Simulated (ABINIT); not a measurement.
# The band structure of Li₂NH

Li₂NH, trigonal, space group R3m (No. 160); a = 3.603 Å and c = 9.097 Å. The plot shows bands taken from a PBEsol calculation by ABINIT (a plane-wave cutoff of 980 eV). Dots are the computed points. Zero is the top of the valence band.

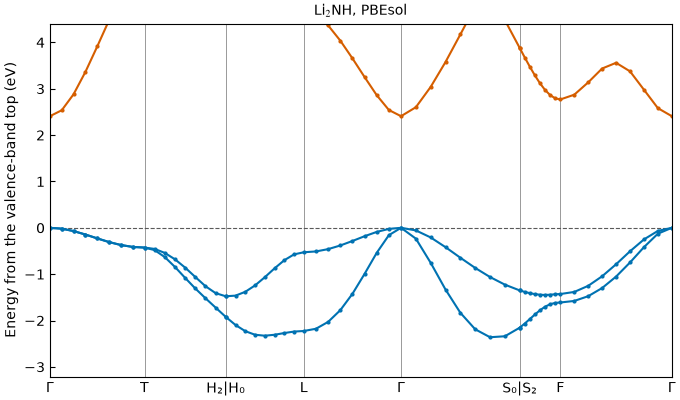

## Exercises

1. Where on the path does the valence band peak?
2. Where is the bottom of the conduction band?
3. Is the gap on this path direct, and how large is it?

## Answers

1. At Γ.
2. At Γ.
3. Direct, 2.41 eV.

Gaps from PBEsol tend to fall short of measured ones, often by a third or more. The run says nothing on whether this crystal structure is the stable one.

Measured cost of this study's runs, whether or not they are used above (ABINIT, PBEsol, Li2HN, 4 atoms, cutoff 36 Ha), all on 1 thread of Arm Neoverse V1, shared host:

| run | k-mesh | wall time |
| --- | --- | --- |
| SCF | 8×8×8 | 74 s |
| bands | – | 24 s |

Each time is that of one step. Some steps read the files of earlier runs, which need not all be listed here.
